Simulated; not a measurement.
# SiGeH₅ (doublet): correlated methods under varied settings

What do other methods and options give for SiGeH₅ (doublet) at this geometry, and how long do they take?

Computed with an electronic-structure code, Gaussian basis. Level: the settings change from run to run.

21 further runs of the same task are left out: 9 that didn't finish, 12 set aside as unsound or not needed. Runs told in other sessions of the task aren't counted.

## 1. The system

The geometry is a PBE0/def2-TZVP stationary point (not a proven minimum). No spin-orbit coupling is included. The filled d shell of Ge may be among the frozen orbitals whatever the setting's name suggests.

7 atoms, charge 0, spin multiplicity 2.

Atoms are counted from 1 here; the program's logs count them from 0.

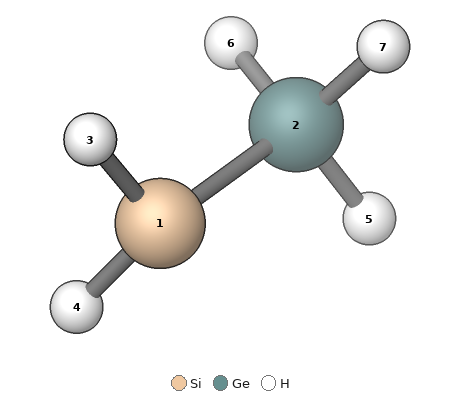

The geometry (silicon light orange, germanium teal, hydrogen white); atoms are numbered from 1 in the order of the file.

## 2. MRCISD+Q(relaxed)(5,4)/STO-3G

File in.yaml:

```yaml
crystal:
  periodic: [false, false, false]
  atoms:
    - {symbol: Si, position_ang: [-0.081543, 0.000000, 1.698859]}
    - {symbol: Ge, position_ang: [0.016230, 0.000000, -0.670868]}
    - {symbol: H, position_ang: [0.513083, -1.216854, 2.317500]}
    - {symbol: H, position_ang: [0.513083, 1.216854, 2.317500]}
    - {symbol: H, position_ang: [-0.694920, 1.249004, -1.215853]}
    - {symbol: H, position_ang: [1.466162, 0.000000, -1.192785]}
    - {symbol: H, position_ang: [-0.694920, -1.249004, -1.215853]}
basis:
  gaussian: {orbitals: STO-3G}
magnetization: {spin_polarized: false, initial_magnetization: 1}
correlation: {method: fic_mrcisd_q_relaxed, electrons: all, active_space: {window: {electrons: 5, orbitals: 4}}}
```

Started as:

```sh
dft run in.yaml --threads 1 --pin off --events-out ev --progress --plain --max-ram 2393MiB
```

The log of the run:

```text
Functional definition: HF
  name "HF"
  cite "Fock, Z. Phys. 61, 126 (1930) doi:10.1007/BF01340294"
  parent pbe
  exchange = exact_x
  correlation = 0
339 factors; integrals over basis functions are off by at most 3.2e-5 eV
mean field evaluation 1: about -63680.2911 eV, gradient 8.0e0 eV
mean field evaluation 2: about -63680.2970 eV, gradient 7.9e0 eV
mean field evaluation 4: about -63680.8750 eV, gradient 3.5e-1 eV
mean field evaluation 8: about -63680.8768 eV, gradient 1.9e-6 eV
mean field -63680.87682472 eV, -2340.2290588599 hartree, gradient 4.7e-6 eV, S^2 0.750000; 0 other end points of the search recorded, 0 dependent functions left out
reference -63680.87682472 eV, -2340.2290588599 hartree; 26, 25 occupied and 6, 7 virtual orbitals, 339 factors
state -63681.35968235 eV, -2340.2468035504 hartree
contracted CI cycle   1: correlation 0.00000000 eV, 0.0000000000 hartree, residual 1.04e1 eV
contracted CI cycle   2: correlation -2.22484884 eV, -0.0817616867 hartree, residual 2.89e0 eV
contracted CI cycle   3: correlation -2.31508746 eV, -0.0850778949 hartree, residual 6.34e-1 eV
contracted CI cycle   4: correlation -2.32079690 eV, -0.0852877129 hartree, residual 2.14e-1 eV
contracted CI cycle   5: correlation -2.32140797 eV, -0.0853101696 hartree, residual 6.76e-2 eV
contracted CI cycle   6: correlation -2.32146581 eV, -0.0853122951 hartree, residual 1.96e-2 eV
contracted CI cycle   7: correlation -2.32147026 eV, -0.0853124586 hartree, residual 6.63e-3 eV
contracted CI cycle   8: correlation -2.32147085 eV, -0.0853124802 hartree, residual 2.24e-3 eV
state -63681.35968235 eV, -2340.2468035504 hartree; corrected -63683.83112189 eV, -2340.3376272784 hartree
state -63681.29732401 eV, -2340.2445119237 hartree
contracted CI cycle   1: correlation 0.00000000 eV, 0.0000000000 hartree, residual 1.05e1 eV
contracted CI cycle   2: correlation -2.27481086 eV, -0.0835977573 hartree, residual 2.98e0 eV
contracted CI cycle   3: correlation -2.36866183 eV, -0.0870467167 hartree, residual 6.66e-1 eV
contracted CI cycle   4: correlation -2.37537333 eV, -0.0872933598 hartree, residual 2.29e-1 eV
contracted CI cycle   5: correlation -2.37605566 eV, -0.0873184349 hartree, residual 7.05e-2 eV
contracted CI cycle   6: correlation -2.37611954 eV, -0.0873207823 hartree, residual 2.26e-2 eV
contracted CI cycle   7: correlation -2.37612562 eV, -0.0873210060 hartree, residual 7.98e-3 eV
contracted CI cycle   8: correlation -2.37612653 eV, -0.0873210392 hartree, residual 2.75e-3 eV
state -63681.29732401 eV, -2340.2445119237 hartree; corrected -63683.83089681 eV, -2340.3376190069 hartree
state -63681.35968235 eV, -2340.2468035504 hartree; corrected -63683.83112189 eV, -2340.3376272784 hartree
state -63681.12584364 eV, -2340.2382101364 hartree
contracted CI cycle   1: correlation 0.00000000 eV, 0.0000000000 hartree, residual 1.08e1 eV
contracted CI cycle   2: correlation -2.42983237 eV, -0.0892946926 hartree, residual 3.02e0 eV
contracted CI cycle   3: correlation -2.52789851 eV, -0.0928985568 hartree, residual 6.11e-1 eV
contracted CI cycle   4: correlation -2.53313756 eV, -0.0930910882 hartree, residual 1.87e-1 eV
contracted CI cycle   5: correlation -2.53363779 eV, -0.0931094713 hartree, residual 6.30e-2 eV
contracted CI cycle   6: correlation -2.53368857 eV, -0.0931113375 hartree, residual 1.85e-2 eV
contracted CI cycle   7: correlation -2.53369234 eV, -0.0931114760 hartree, residual 6.03e-3 eV
contracted CI cycle   8: correlation -2.53369281 eV, -0.0931114935 hartree, residual 1.93e-3 eV
state -63681.12584364 eV, -2340.2382101364 hartree; corrected -63683.83501318 eV, -2340.3377702805 hartree
state -63681.12584364 eV, -2340.2382101364 hartree; corrected -63683.83501318 eV, -2340.3377702805 hartree
WARN: the results are in doubt because another end's mean lies 0.234 eV lower, and its corrected mean 0.004 eV higher
Total energy: -63683.83501318 eV, -2340.3377702805 hartree
In doubt: another end's mean lies 0.234 eV lower, and its corrected mean 0.004 eV higher
```

Wall time 2.4 s (1 thread of AMD EPYC 7B13, shared host).

From the report: 24 determinants; active occupations 2.00, 1.98, 1.00, 0.02. Mind the lines of doubt at the end of the log.

## 3. BCCD on UHF/6-31G

Edit in.yaml of step 2 so:

```diff
@@ -11,4 +11,4 @@
 basis:
-  gaussian: {orbitals: STO-3G}
-magnetization: {spin_polarized: false, initial_magnetization: 1}
-correlation: {method: fic_mrcisd_q_relaxed, electrons: all, active_space: {window: {electrons: 5, orbitals: 4}}}
+  gaussian: {orbitals: 6-31G}
+magnetization: {spin_polarized: true, initial_magnetization: 1}
+correlation: {method: bccd, electrons: outside_noble_gas}
```

Launched as before.

The log of the run:

```text
Functional definition: HF
  name "HF"
  cite "Fock, Z. Phys. 61, 126 (1930) doi:10.1007/BF01340294"
  parent pbe
  exchange = exact_x
  correlation = 0
550 factors; integrals over basis functions are off by at most 4.1e-4 eV
mean field evaluation 1: about -64401.9276 eV, gradient 7.6e0 eV
mean field evaluation 2: about -64401.9702 eV, gradient 7.7e0 eV
mean field evaluation 4: about -64402.6975 eV, gradient 1.3e0 eV
mean field evaluation 8: about -64402.7156 eV, gradient 7.6e-2 eV
mean field evaluation 16: about -64402.5707 eV, gradient 2.5e0 eV
mean field -64402.71581742 eV, -2366.7561525615 hartree, gradient 1.2e-6 eV, S^2 0.757468; 0 other end points of the search recorded, 0 dependent functions left out
19 core orbitals not correlated: weight in the atoms' cores, before any rotation towards them, 0.998 or more for the frozen orbitals, at most 0.001 for the correlated occupied ones
reference -64402.71581742 eV, -2366.7561525615 hartree; 7, 6 occupied and 26, 27 virtual orbitals, 550 factors
second order -2.71766824 eV of doubles, -0.00000000 eV of singles
cycle   1  -3.36808517 eV  change   -6.5e-1 eV  update   6.8e-2
cycle   2  -3.67131169 eV  change   -3.0e-1 eV  update   2.8e-2
cycle   3  -3.68124024 eV  change   -9.9e-3 eV  update   6.4e-3
cycle   4  -3.68231699 eV  change   -1.1e-3 eV  update   2.4e-3
cycle   5  -3.68258410 eV  change   -2.7e-4 eV  update   1.1e-3
cycle   6  -3.68255306 eV  change    3.1e-5 eV  update   3.0e-4
cycle   7  -3.68270189 eV  change   -1.5e-4 eV  update   1.0e-4
cycle   8  -3.68274132 eV  change   -3.9e-5 eV  update   3.3e-5
cycle   9  -3.68271817 eV  change    2.3e-5 eV  update   1.1e-5
cycle  10  -3.68272042 eV  change   -2.2e-6 eV  update   4.1e-6
Total energy: -64406.39853784 eV, -2366.8914900407 hartree
```

Wall time 1.6 s (1 thread of AMD EPYC 7B13, shared host).

From the report: ⟨S²⟩ of the determinant 0.757 (pure doublet: 0.75); correlation -3.6827 eV; largest double amplitude 0.04.

## 4. MRCISD+Q(relaxed)(7,5)/STO-3G

Edit in.yaml of step 3 so:

```diff
@@ -11,4 +11,5 @@
 basis:
-  gaussian: {orbitals: 6-31G}
-magnetization: {spin_polarized: true, initial_magnetization: 1}
-correlation: {method: bccd, electrons: outside_noble_gas}
+  gaussian: {orbitals: STO-3G}
+magnetization: {spin_polarized: false, initial_magnetization: 1}
+correlation: {method: fic_mrcisd_q_relaxed, electrons: valence, active_space: {window: {electrons: 7, orbitals: 5}}}
+scf: {lower_state_search: off}
```

The command is unchanged.

The log of the run:

```text
Functional definition: HF
  name "HF"
  cite "Fock, Z. Phys. 61, 126 (1930) doi:10.1007/BF01340294"
  parent pbe
  exchange = exact_x
  correlation = 0
these checks for a lower state are left out or cut short: stability, starts, cluster_reference, orbital_swaps, neighbouring_geometries, increment
339 factors; integrals over basis functions are off by at most 3.2e-5 eV
mean field evaluation 1: about -63680.2911 eV, gradient 8.0e0 eV
mean field evaluation 2: about -63680.2970 eV, gradient 7.9e0 eV
mean field evaluation 4: about -63680.8750 eV, gradient 3.5e-1 eV
mean field evaluation 8: about -63680.8768 eV, gradient 1.9e-6 eV
mean field -63680.87682472 eV, -2340.2290588599 hartree, gradient 4.7e-6 eV, S^2 0.750000; 0 other end points of the search recorded, 0 dependent functions left out
reference -63680.87682472 eV, -2340.2290588599 hartree; 26, 25 occupied and 6, 7 virtual orbitals, 339 factors
state -63681.13143895 eV, -2340.2384157603 hartree
contracted CI cycle   1: correlation 0.00000000 eV, 0.0000000000 hartree, residual 9.46e0 eV
contracted CI cycle   2: correlation -2.35120223 eV, -0.0864050884 hartree, residual 1.83e0 eV
contracted CI cycle   3: correlation -2.42557969 eV, -0.0891384096 hartree, residual 4.60e-1 eV
contracted CI cycle   4: correlation -2.43019549 eV, -0.0893080369 hartree, residual 1.40e-1 eV
contracted CI cycle   5: correlation -2.43064739 eV, -0.0893246439 hartree, residual 4.35e-2 eV
contracted CI cycle   6: correlation -2.43068302 eV, -0.0893259534 hartree, residual 1.43e-2 eV
contracted CI cycle   7: correlation -2.43068658 eV, -0.0893260841 hartree, residual 4.74e-3 eV
contracted CI cycle   8: correlation -2.43068701 eV, -0.0893260999 hartree, residual 1.55e-3 eV
state -63681.13143895 eV, -2340.2384157603 hartree; corrected -63683.73020687 eV, -2340.3339187199 hartree
Total energy: -63683.73020687 eV, -2340.3339187199 hartree
Checks for a lower state left out: stability, starts, cluster_reference, orbital_swaps, neighbouring_geometries, increment
```

Wall time 0.91 s (1 thread of AMD EPYC 7B13, shared host).

From the report: 50 determinants; active occupations 2.00, 2.00, 1.98, 1.00, 0.02.

## 5. CCSD(T) on ROHF/6-31G

Edit in.yaml of step 4 so:

```diff
@@ -11,5 +11,4 @@
 basis:
-  gaussian: {orbitals: STO-3G}
+  gaussian: {orbitals: 6-31G}
 magnetization: {spin_polarized: false, initial_magnetization: 1}
-correlation: {method: fic_mrcisd_q_relaxed, electrons: valence, active_space: {window: {electrons: 7, orbitals: 5}}}
-scf: {lower_state_search: off}
+correlation: {method: ccsd_t, electrons: outside_noble_gas}
```

Launched as before.

The log of the run:

```text
Functional definition: HF
  name "HF"
  cite "Fock, Z. Phys. 61, 126 (1930) doi:10.1007/BF01340294"
  parent pbe
  exchange = exact_x
  correlation = 0
550 factors; integrals over basis functions are off by at most 4.1e-4 eV
mean field evaluation 1: about -64401.9257 eV, gradient 1.0e1 eV
mean field evaluation 2: about -64401.9679 eV, gradient 1.0e1 eV
mean field evaluation 4: about -64402.6754 eV, gradient 1.5e0 eV
mean field evaluation 8: about -64402.6813 eV, gradient 3.5e-4 eV
mean field evaluation 16: about -64402.6805 eV, gradient 3.8e-1 eV
mean field -64402.68127233 eV, -2366.7548830530 hartree, gradient 2.5e-6 eV, S^2 0.750000; 0 other end points of the search recorded, 0 dependent functions left out
19 core orbitals not correlated: weight in the atoms' cores, before any rotation towards them, 0.998 or more for the frozen orbitals, at most 0.001 for the correlated occupied ones
reference -64402.68127233 eV, -2366.7548830530 hartree; 7, 6 occupied and 26, 27 virtual orbitals, 550 factors
second order -2.72574143 eV of doubles, -0.01711977 eV of singles
cycle   1  -3.39243904 eV  change   -6.5e-1 eV  update   6.9e-2
cycle   2  -3.70513694 eV  change   -3.1e-1 eV  update   2.8e-2
cycle   3  -3.71726685 eV  change   -1.2e-2 eV  update   6.3e-3
cycle   4  -3.71820272 eV  change   -9.4e-4 eV  update   2.2e-3
cycle   5  -3.71836982 eV  change   -1.7e-4 eV  update   1.0e-3
cycle   6  -3.71834099 eV  change    2.9e-5 eV  update   3.2e-4
cycle   7  -3.71847163 eV  change   -1.3e-4 eV  update   1.0e-4
cycle   8  -3.71851146 eV  change   -4.0e-5 eV  update   3.4e-5
cycle   9  -3.71849045 eV  change    2.1e-5 eV  update   1.0e-5
cycle  10  -3.71849277 eV  change   -2.3e-6 eV  update   3.5e-6
perturbative correction -0.05817904 eV, -0.0021380402 hartree
Total energy: -64406.45794414 eV, -2366.8936731818 hartree
```

Run time: 1.8 s. Hardware: 1 thread of AMD EPYC 7B13, shared host.

From the report: correlation -3.7767 eV; T1 0.013; largest double amplitude 0.04.

[end of part 1 of 2]
